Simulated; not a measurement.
# ZrZn: geometry relaxation (part 1 of 2)

ZrZn (Pm-3m, 2 atoms in the cell), computed with DFT LDA, scalar-relativistic, plane waves, PAW, no spin polarisation.

The structure derives from an entry of the Crystallography Open Database. It belongs to a series of runs on one base structure; here: relaxed at 5 GPa. Figures and captions count atoms from 1; the log counts them from 0 in places.

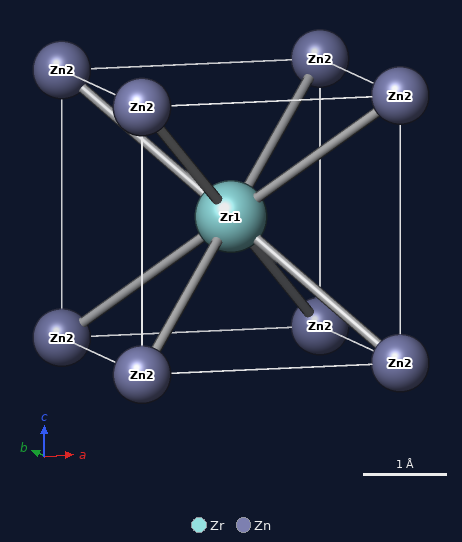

**Figure 1.** The input geometry (ball-and-stick view of the cell of the calculation, seen slightly off an axis; atoms are numbered from 1 in the order of the input). An atom can appear more than once, as a periodic image.

Input file
```yaml
crystal:
  lattice:
    - [3.2608278543, 0.0, 0.0]
    - [0.0, 3.2608278543, 0.0]
    - [0.0, 0.0, 3.2608278543]
  atoms:
    - { symbol: Zr, position: [0.5, 0.5, 0.5] }
    - { symbol: Zn, position: [0.0, 0.0, 0.0] }
basis:
  ecutwfc: 420
kpoints:
  mp_grid: { grid: [12, 12, 12] }
hamiltonian:
  xc: lda
scf:
  occupations: { method: fermi_dirac, width: 0.15 }
output:
  forces: true
  stress: true
  eigenvalues: true
relax:
  adjacent_minimum: "off"
  f_tol: 0.001
  max_steps: 60
  cell: { stress_tol: 0.02, p_target: 5.0 }
```

Machine: 1 thread of Arm Neoverse V2, 24 GiB of memory available, shared host.

Launch command:
```bash
dft run input.yaml --threads 1 --pin off --max-ram 3072MiB --backend cpu --events-out ev --progress --plain --runs-dir out
```

Log
```
Engine: dft, aarch64-unknown-linux-gnu
Pseudopotentials: kind: paw
Pseudopotential: Zr, paw, valence charge 12, recommended cutoff 420 eV (normal), Zr.paw
Pseudopotential: Zn, paw, valence charge 12, recommended cutoff 420 eV (normal), Zn.paw
Functional definition: SPW92
  exchange = slater_x
  correlation = pw_c
Crystal: 2 atoms, lattice volume = 34.672 Å³
Basis set: ecut = 420 eV, 691 PW (Γ)
Bands: 16, of which v1, the nominal top of the filled ones, is band 12 counted from 1 (11 counted from 0)
Symmetry: 48 space group operations
Space group: Pm-3m (ITA 221), of the structure as read, at distance tolerance 3.3e-5 Å
k-points: 84 of 1728
Non-local potential: Zr, projectors of the file, l = 0: 3, l = 1: 2, l = 2: 2, l = 3: 2
Non-local potential: Zn, projectors of the file, l = 0: 2, l = 1: 2, l = 2: 3, l = 3: 1
PAW form: soft (Blöchl's): semilocal exchange-correlation on the pseudo side does not see the compensation charge
PAW frozen core: Zr, regenerated for the run's functional, and the local potential with it (the file was generated under x = pbe(κ = 0.804, μ = 0.2195149727645171), c = pbe(β = 0.06672455060314922))
PAW frozen core: Zn, regenerated for the run's functional, and the local potential with it (the file was generated under x = pbe(κ = 0.804, μ = 0.2195149727645171), c = pbe(β = 0.06672455060314922))
PAW one-centre angular grid: Zr, 590 points (default); XC on 64 Gauss nodes
PAW one-centre angular grid: Zn, 590 points (default); XC on 64 Gauss nodes
Initial density: superposition of atomic densities (neutral atoms: chi_scale 0, normalization atom), corrected by the library's trained network
Initial wavefunctions: pseudopotential atomic-orbital guess
Functional: x = slater, c = lda
SCF iter   1: F=—  HF=-7324.377717 eV  |F-HF|=—  |Δ(HF+E_count)|=         —  Δρ=5.30e-3  dr2=4.73e-3  ethr=1.77e-3  ⟨swp⟩=5.0  Hψ=6085  notcnv=0
preconditioner: auto → none  [metal: Δε(μ)=0.056 eV  Ē_g=14.064 eV  σ=0.150 eV  W_gap=0.09  n_scr=6 (ndim 8)  ℏωp=29.6 eV  f_vac=0.000  D(μ)=0.88/eV (n_scr^D=6)  sad-step TF]
SCF iter   2: F=—  HF=-7324.375755 eV  |F-HF|=—  |Δ(HF+E_count)|=   1.96e-3  Δρ=2.92e-3  dr2=1.87e-3  ethr=1.97e-5  ⟨swp⟩=1.7  Hψ=2372  notcnv=0
SCF iter   3: F=—  HF=-7324.375928 eV  |F-HF|=—  |Δ(HF+E_count)|=   1.73e-4  Δρ=2.65e-3  dr2=1.87e-3  ethr=7.79e-6  ⟨swp⟩=2.0  Hψ=2034  notcnv=0
SCF iter   4: F=—  HF=-7324.375257 eV  |F-HF|=—  |Δ(HF+E_count)|=   6.70e-4  Δρ=2.80e-4  dr2=2.09e-5  ethr=7.77e-6  ⟨swp⟩=2.0  Hψ=2000  notcnv=0
SCF iter   5: F=—  HF=-7324.375251 eV  |F-HF|=—  |Δ(HF+E_count)|=   6.88e-6  Δρ=8.54e-5  dr2=1.18e-6  ethr=8.70e-8  ⟨swp⟩=2.0  Hψ=2131  notcnv=0
SCF iter   6: F=-7324.375251 eV  HF=-7324.375251 eV  |F-HF|=4.12e-8  |Δ(HF+E_count)|=   1.03e-7  Δρ=1.65e-5  dr2=4.33e-8  ethr=4.17e-10  ⟨swp⟩=3.1  Hψ=4838  notcnv=0
SCF 1 converged in 6 iterations: F = -7324.375251 eV  dr2 = 4.33e-8
  greatest PAW one-centre occupation: 0.998 electrons in one spin orbital (limit 2), on the Zr atom at site 0 (counted from 0), in its partial waves of l = 0
relax step   1: F+E_penalty+E_count = -7324.37525063 eV  Δ(F+E_penalty+E_count) = +0.000e0 eV  max|allowed force component| = 1.275e-29 eV/Å  Δτ_max = 0.0000 Å  P = -0.000 GPa  Ω = 34.672 Å³  (6 SCF iters, dr2 threshold 1.00e-7 eV, accepted)
Crystal: 2 atoms, lattice volume = 31.584 Å³
Basis set: ecut = 420 eV, 619 PW (Γ)
Initial density: handed on by an earlier stage of this run
Initial wavefunctions: those handed on with the density
iter 1 solved again at ethr=2.54e-4 eV; its pass at ethr=3.10e-3 eV (dr2=6.11e-2 eV) is discarded
SCF iter   1: F=—  HF=-7324.267679 eV  |F-HF|=—  |Δ(HF+E_count)|=         —  Δρ=1.47e-2  dr2=6.12e-2  ethr=2.54e-4  ⟨swp⟩=1.0  Hψ=8506  notcnv=0
preconditioner: auto → none  [metal: Δε(μ)=0.039 eV  Ē_g=14.259 eV  σ=0.150 eV  W_gap=0.06  n_scr=6 (ndim 8)  ℏωp=31.0 eV  f_vac=0.000  D(μ)=0.85/eV (n_scr^D=6)]
SCF iter   2: F=—  HF=-7324.261765 eV  |F-HF|=—  |Δ(HF+E_count)|=   5.91e-3  Δρ=1.07e-2  dr2=2.62e-2  ethr=2.54e-4  ⟨swp⟩=2.0  Hψ=2326  notcnv=0
SCF iter   3: F=—  HF=-7324.249513 eV  |F-HF|=—  |Δ(HF+E_count)|=   1.23e-2  Δρ=1.32e-3  dr2=5.18e-4  ethr=1.09e-4  ⟨swp⟩=2.0  Hψ=2866  notcnv=0
SCF iter   4: F=—  HF=-7324.249175 eV  |F-HF|=—  |Δ(HF+E_count)|=   3.37e-4  Δρ=2.75e-4  dr2=6.59e-6  ethr=2.16e-6  ⟨swp⟩=2.0  Hψ=1787  notcnv=0
SCF iter   5: F=—  HF=-7324.249200 eV  |F-HF|=—  |Δ(HF+E_count)|=   2.49e-5  Δρ=1.90e-4  dr2=7.04e-6  ethr=2.75e-8  ⟨swp⟩=2.0  Hψ=2263  notcnv=0
SCF iter   6: F=—  HF=-7324.249206 eV  |F-HF|=—  |Δ(HF+E_count)|=   5.33e-6  Δρ=5.48e-5  dr2=5.24e-7  ethr=2.75e-8  ⟨swp⟩=2.0  Hψ=2015  notcnv=0
SCF iter   7: F=-7324.249206 eV  HF=-7324.249206 eV  |F-HF|=5.08e-10  |Δ(HF+E_count)|=   1.19e-7  Δρ=1.41e-6  dr2=8.13e-10  ethr=8.33e-10  ⟨swp⟩=4.9  Hψ=5289  notcnv=0
SCF 2 converged in 7 iterations: F = -7324.249206 eV  dr2 = 8.13e-10
relax step   2: F+E_penalty+E_count = -7324.24920559 eV  Δ(F+E_penalty+E_count) = +1.260e-1 eV  max|allowed force component| = 1.989e-30 eV/Å  Δτ_max = 0.0000 Å  P = +14.255 GPa  Ω = 31.584 Å³  energy of the carried Pulay correction = +7.613e-4 eV  (7 SCF iters, dr2 threshold 2.00e-7 eV, rejected (line search))
Crystal: 2 atoms, lattice volume = 33.522 Å³
iter 1 solved again at ethr=1.14e-4 eV; its pass at ethr=3.10e-3 eV (dr2=2.73e-2 eV) is discarded
SCF iter   1: F=—  HF=-7324.368314 eV  |F-HF|=—  |Δ(HF+E_count)|=         —  Δρ=9.28e-3  dr2=2.73e-2  ethr=1.14e-4  ⟨swp⟩=1.0  Hψ=7767  notcnv=0
preconditioner: auto → none  [metal: Δε(μ)=0.015 eV  Ē_g=14.324 eV  σ=0.150 eV  W_gap=0.02  n_scr=6 (ndim 8)  ℏωp=30.1 eV  f_vac=0.000  D(μ)=0.84/eV (n_scr^D=6)]
SCF iter   2: F=—  HF=-7324.364917 eV  |F-HF|=—  |Δ(HF+E_count)|=   3.40e-3  Δρ=6.78e-3  dr2=1.13e-2  ethr=1.14e-4  ⟨swp⟩=2.0  Hψ=2279  notcnv=0
SCF iter   3: F=—  HF=-7324.359835 eV  |F-HF|=—  |Δ(HF+E_count)|=   5.08e-3  Δρ=1.01e-3  dr2=3.35e-4  ethr=4.72e-5  ⟨swp⟩=2.0  Hψ=2473  notcnv=0
SCF iter   4: F=—  HF=-7324.359649 eV  |F-HF|=—  |Δ(HF+E_count)|=   1.85e-4  Δρ=2.59e-4  dr2=5.99e-6  ethr=1.40e-6  ⟨swp⟩=2.0  Hψ=1825  notcnv=0
SCF iter   5: F=—  HF=-7324.359657 eV  |F-HF|=—  |Δ(HF+E_count)|=   8.01e-6  Δρ=1.34e-4  dr2=2.47e-6  ethr=2.49e-8  ⟨swp⟩=2.1  Hψ=2067  notcnv=0
SCF iter   6: F=—  HF=-7324.359661 eV  |F-HF|=—  |Δ(HF+E_count)|=   3.90e-6  Δρ=5.41e-6  dr2=1.14e-8  ethr=1.03e-8  ⟨swp⟩=2.0  Hψ=1993  notcnv=0
SCF iter   7: F=—  HF=-7324.359661 eV  |F-HF|=—  |Δ(HF+E_count)|=  1.02e-10  Δρ=7.74e-7  dr2=9.91e-11  ethr=4.75e-11  ⟨swp⟩=2.0  Hψ=2371  notcnv=0
SCF iter   8: F=-7324.359661 eV  HF=-7324.359661 eV  |F-HF|=1.82e-12  |Δ(HF+E_count)|=  2.73e-11  Δρ=5.60e-8  dr2=6.01e-13  ethr=1.00e-12  ⟨swp⟩=4.3  Hψ=6021  notcnv=0
SCF 3 converged in 8 iterations: F = -7324.359661 eV  dr2 = 6.01e-13
relax step   3: F+E_penalty+E_count = -7324.35966119 eV  Δ(F+E_penalty+E_count) = +1.559e-2 eV  max|allowed force component| = 2.695e-30 eV/Å  Δτ_max = 0.0000 Å  P = +4.552 GPa  Ω = 33.522 Å³  energy of the carried Pulay correction = +2.754e-4 eV  (8 SCF iters, accepted)
Crystal: 2 atoms, lattice volume = 33.413 Å³
iter 1 solved again at ethr=2.73e-7 eV; its pass at ethr=3.10e-3 eV (dr2=6.55e-5 eV) is discarded
SCF iter   1: F=—  HF=-7324.356453 eV  |F-HF|=—  |Δ(HF+E_count)|=         —  Δρ=4.98e-4  dr2=7.63e-5  ethr=2.73e-7  ⟨swp⟩=2.7  Hψ=7276  notcnv=0
preconditioner: auto → none  [metal: Δε(μ)=0.137 eV  Ē_g=14.199 eV  σ=0.150 eV  W_gap=0.22  n_scr=6 (ndim 8)  ℏωp=30.1 eV  f_vac=0.000  D(μ)=0.86/eV (n_scr^D=6)]
SCF iter   2: F=—  HF=-7324.356444 eV  |F-HF|=—  |Δ(HF+E_count)|=   8.51e-6  Δρ=3.62e-4  dr2=3.23e-5  ethr=2.73e-7  ⟨swp⟩=2.0  Hψ=2023  notcnv=0
SCF iter   3: F=—  HF=-7324.356430 eV  |F-HF|=—  |Δ(HF+E_count)|=   1.47e-5  Δρ=5.01e-5  dr2=8.04e-7  ethr=1.34e-7  ⟨swp⟩=2.0  Hψ=2005  notcnv=0
SCF iter   4: F=-7324.356429 eV  HF=-7324.356429 eV  |F-HF|=2.13e-8  |Δ(HF+E_count)|=   4.71e-7  Δρ=1.13e-5  dr2=1.20e-8  ethr=8.33e-10  ⟨swp⟩=5.1  Hψ=5804  notcnv=0
SCF 4 converged in 4 iterations: F = -7324.356429 eV  dr2 = 1.20e-8
relax step   4: F+E_penalty+E_count = -7324.35642915 eV  Δ(F+E_penalty+E_count) = +3.232e-3 eV  max|allowed force component| = 1.479e-30 eV/Å  Δτ_max = 0.0000 Å  P = +5.026 GPa  Ω = 33.413 Å³  energy of the carried Pulay correction = +3.020e-4 eV  (4 SCF iters, dr2 threshold 2.00e-7 eV, accepted)
Crystal: 2 atoms, lattice volume = 33.419 Å³
iter 1 solved again at ethr=9.12e-10 eV; its pass at ethr=3.10e-3 eV (dr2=2.19e-7 eV) is discarded
SCF iter   1: F=—  HF=-7324.356611 eV  |F-HF|=—  |Δ(HF+E_count)|=         —  Δρ=3.40e-5  dr2=2.51e-7  ethr=9.12e-10  ⟨swp⟩=2.6  Hψ=7149  notcnv=0
preconditioner: auto → none  [metal: Δε(μ)=0.138 eV  Ē_g=14.205 eV  σ=0.150 eV  W_gap=0.22  n_scr=6 (ndim 8)  ℏωp=30.1 eV  f_vac=0.000  D(μ)=0.86/eV (n_scr^D=6)]
SCF iter   2: F=—  HF=-7324.356611 eV  |F-HF|=—  |Δ(HF+E_count)|=   8.38e-9  Δρ=1.68e-5  dr2=8.45e-8  ethr=9.12e-10  ⟨swp⟩=2.0  Hψ=2017  notcnv=0
SCF iter   3: F=—  HF=-7324.356611 eV  |F-HF|=—  |Δ(HF+E_count)|=   4.40e-8  Δρ=8.06e-6  dr2=1.11e-8  ethr=3.52e-10  ⟨swp⟩=2.0  Hψ=2015  notcnv=0
SCF iter   4: F=-7324.356611 eV  HF=-7324.356611 eV  |F-HF|=4.18e-11  |Δ(HF+E_count)|=   3.74e-9  Δρ=1.45e-6  dr2=3.43e-10  ethr=6.81e-12  ⟨swp⟩=2.7  Hψ=5007  notcnv=0
SCF 5 converged in 4 iterations: F = -7324.356611 eV  dr2 = 3.43e-10
relax step   5: F+E_penalty+E_count = -7324.35661141 eV  Δ(F+E_penalty+E_count) = -1.823e-4 eV  max|allowed force component| = 2.702e-29 eV/Å  Δτ_max = 0.0000 Å  P = +5.000 GPa  Ω = 33.419 Å³  energy of the carried Pulay correction = +3.005e-4 eV  (4 SCF iters, dr2 threshold 1.64e-9 eV, accepted)
Initial wavefunctions: pseudopotential atomic-orbital guess (no wavefunctions were taken with the density)
iter 1 solved again at ethr=7.19e-8 eV; its pass at ethr=3.10e-3 eV (dr2=1.73e-5 eV) is discarded
SCF iter   1: F=—  HF=-7324.356330 eV  |F-HF|=—  |Δ(HF+E_count)|=         —  Δρ=2.89e-5  dr2=4.58e-8  ethr=7.19e-8  ⟨swp⟩=3.1  Hψ=9781  notcnv=0
SCF iter   2: F=—  HF=-7324.356329 eV  |F-HF|=—  |Δ(HF+E_count)|=   3.16e-7  Δρ=2.75e-5  dr2=1.06e-7  ethr=1.91e-10  ⟨swp⟩=2.0  Hψ=2250  notcnv=0
SCF iter   3: F=—  HF=-7324.356329 eV  |F-HF|=—  |Δ(HF+E_count)|=   1.51e-8  Δρ=1.12e-5  dr2=3.14e-8  ethr=1.91e-10  ⟨swp⟩=2.0  Hψ=2016  notcnv=0
SCF iter   4: F=—  HF=-7324.356329 eV  |F-HF|=—  |Δ(HF+E_count)|=   1.57e-8  Δρ=2.01e-6  dr2=8.77e-10  ethr=1.31e-10  ⟨swp⟩=2.0  Hψ=2015  notcnv=0
SCF iter   5: F=—  HF=-7324.356329 eV  |F-HF|=—  |Δ(HF+E_count)|=  8.82e-11  Δρ=6.53e-7  dr2=2.92e-11  ethr=3.65e-12  ⟨swp⟩=2.8  Hψ=2390  notcnv=0
SCF iter   6: F=-7324.356329 eV  HF=-7324.356329 eV  |F-HF|=9.09e-13  |Δ(HF+E_count)|=  3.18e-11  Δρ=6.82e-8  dr2=4.50e-13  ethr=1.00e-12  ⟨swp⟩=4.0  Hψ=5735  notcnv=0
SCF 6 converged in 6 iterations: F = -7324.356329 eV  dr2 = 4.50e-13
relax step   6: F+E_penalty+E_count = -7324.35632924 eV  Δ(F+E_penalty+E_count) = +2.822e-4 eV  max|allowed force component| = 2.156e-29 eV/Å  Δτ_max = 0.0000 Å  P = +4.995 GPa  Ω = 33.419 Å³  stress off target by 4.54e-3 GPa  SCF on the basis re-selected at this cell (its energy is not comparable with the rows above)  (6 SCF iters)
```

The LDA cell relaxation behind this (2 atoms in its input) needed 15 s of wall time on one thread of Arm Neoverse V2. The machine was shared, and the program was a development build.
